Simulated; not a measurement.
**NHS (singlet): inputs that go wrong at distance N1–S2 = 1.223 Å**

2 inputs are run for NHS (singlet) as typed; the log has to tell whether the result can be used and what must change.

Program: an electronic-structure code, Gaussian basis. Level of theory: the settings change from run to run. These are calculated values, not measurements.

## Step 1: The geometry

The geometry derives from a PBE0/def2-TZVP stationary point (not a proven minimum). One bond is set to the value named and the two fragments are kept rigid.

3 atoms, charge 0, spin multiplicity 1.

Atoms are counted from 1 here; the program's logs count them from 0.

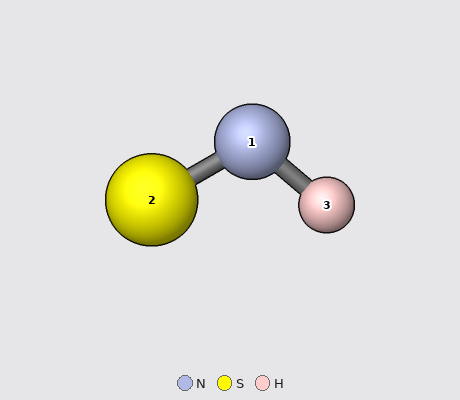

The structure; nitrogen light blue, sulfur yellow, hydrogen pink; atoms are numbered from 1 in the order of the file.

As a file:

```xyz
3

N     0.00000   -0.10459    0.81917
S     0.00000    0.01979   -0.39748
H     0.00000    0.82386    1.26141
```

## Step 2: Try 1

The input, in.yaml:

```yaml
crystal:
  periodic: [false, false, false]
  atoms:
    - {symbol: N, position_ang: [0.000000, 0.019791, -0.097485]}
    - {symbol: S, position_ang: [0.000000, 0.019791, -0.397485]}
    - {symbol: H, position_ang: [0.000000, 0.823856, 1.261414]}
basis:
  gaussian: {orbitals: cc-pVTZ-DK}
magnetization: {spin_polarized: false}
correlation: {method: bccd, electrons: outside_noble_gas}
scf: {lower_state_search: off}
```

Started as:

```bash
dft run in.yaml --threads 1 --pin off --events-out ev --progress --plain --max-ram 2393MiB
```

Log, shortened:

```text
Functional definition: HF
  name "HF"
  cite "Fock, Z. Phys. 61, 126 (1930) doi:10.1007/BF01340294"
  parent pbe
[...]
448 factors; integrals over basis functions are off by at most 8.4e-4 eV
[...]
a density is far from that of the atoms, so the factors are made again for it
521 factors; integrals over basis functions are off by at most 7.8e-4 eV
[...]
mean field -11137.73320622 eV, -409.3041459018 hartree, gradient 1.9e-6 eV, S^2 0.000000; 1 other end points of the search recorded, 0 dependent functions left out
6 core orbitals not correlated: weight in the atoms' cores, before any rotation towards them, 0.913 or more for the frozen orbitals, at most 0.060 for the correlated occupied ones
reference -11137.73320622 eV, -409.3041459018 hartree; 6, 6 occupied and 66, 66 virtual orbitals, 521 factors
second order -7.58669657 eV of doubles, -0.00000000 eV of singles
cycle   1  -8.27958512 eV  change   -6.9e-1 eV  update   6.1e-2
[...]
cycle  15  -8.60873234 eV  change    3.2e-6 eV  update   2.2e-6
Total energy: -11146.34193856 eV, -409.6205109800 hartree
Relativity: scalar
Checks for a lower state left out: stability, starts, cluster_reference, orbital_swaps, neighbouring_geometries, increment
```

Wall time 1.6 s (1 thread of Arm Neoverse V2, shared host).

What is wrong: The run converged, which proves nothing about the input. One atom lies on top of another. The shortest distance is 0.30 Å, against 1.03 Å in the geometry of step 1. Its energy belongs to another geometry. To mend it, restore its position.

## Step 3: Try 2

The input, in.yaml:

```yaml
crystal:
  periodic: [false, false, false]
  atoms:
    - {symbol: N, position_ang: [0.050000, 0.319791, -0.397485]}
    - {symbol: S, position_ang: [0.000000, 0.019791, -0.397485]}
    - {symbol: H, position_ang: [0.000000, 0.823856, 1.261414]}
basis:
  gaussian: {orbitals: 6-31G}
magnetization: {spin_polarized: true, initial_magnetization: 0}
correlation: {method: ccsd_t, electrons: outside_noble_gas}
output: {forces: true}
```

The command is unchanged.

Log, shortened:

```text
Functional definition: HF
  name "HF"
  cite "Fock, Z. Phys. 61, 126 (1930) doi:10.1007/BF01340294"
  parent pbe
[...]
313 factors; integrals over basis functions are off by at most 1.8e-4 eV
[...]
a density is far from that of the atoms, so the factors are made again for it
353 factors; integrals over basis functions are off by at most 3.1e-5 eV
[...]
mean field -11075.74237774 eV, -407.0260249743 hartree, gradient 1.1e-6 eV, S^2 0.838792; 16 other end points of the search recorded, 0 dependent functions left out
determinant -11075.74237774 eV, -407.0260249743 hartree, with singles and doubles -11077.33541333 eV, -407.0845679522 hartree
determinant -11075.64764492 eV, -407.0225436071 hartree, with singles and doubles -11077.18932966 eV, -407.0791994765 hartree
determinant -11072.72528819 eV, -406.9151489781 hartree, with singles and doubles -11074.64405895 eV, -406.9856625032 hartree
[...]
6 core orbitals not correlated: weight in the atoms' cores, before any rotation towards them, 0.960 or more for the frozen orbitals, at most 0.027 for the correlated occupied ones
reference -11075.74237774 eV, -407.0260249743 hartree; 6, 6 occupied and 12, 12 virtual orbitals, 353 factors
second order -1.18101995 eV of doubles, -0.00000000 eV of singles
cycle   1  -1.75668676 eV  change   -6.1e-7 eV  update   1.1e-6
[...]
cycle   9  -1.75668695 eV  change   -1.2e-8 eV  update   3.5e-8
perturbative correction -0.07548873 eV, -0.0027741597 hartree
[...]
Total energy: -11077.57455342 eV, -407.0933561884 hartree
Atom 0 at     0.050000     0.319791    -0.397485 Å, force  1600.508830  9598.281781    -9.843648 eV/Å
Atom 1 at     0.000000     0.019791    -0.397485 Å, force -1600.212137 -9597.549645     7.681437 eV/Å
Atom 2 at     0.000000     0.823856     1.261414 Å, force    -0.296693    -0.732136     2.162212 eV/Å
Dipole moment:     0.133780     0.632010    -0.352115 e Å
```

Wall time 3.5 s (1 thread of Arm Neoverse V2, shared host).

**Diagnosis.** The run converged, which proves nothing about the input. One atom lies on top of another. The shortest distance is 0.30 Å, against 1.03 Å in the geometry of step 1. Its energy belongs to another geometry. To mend it, restore its position.

## Step 4: How the runs ended

| try | level | ended | cause | time |
| --- | --- | --- | --- | --- |
| 1 | BCCD on RHF/cc-pVTZ-DK | converged | one atom lies on top of another | 1.6 s |
| 2 | CCSD(T) on UHF/6-31G | converged | one atom lies on top of another | 3.5 s |

2 converged. The input that converges on a wrong geometry or spin is the dangerous one: no error points at it, so geometry and ⟨S²⟩ have to be checked.
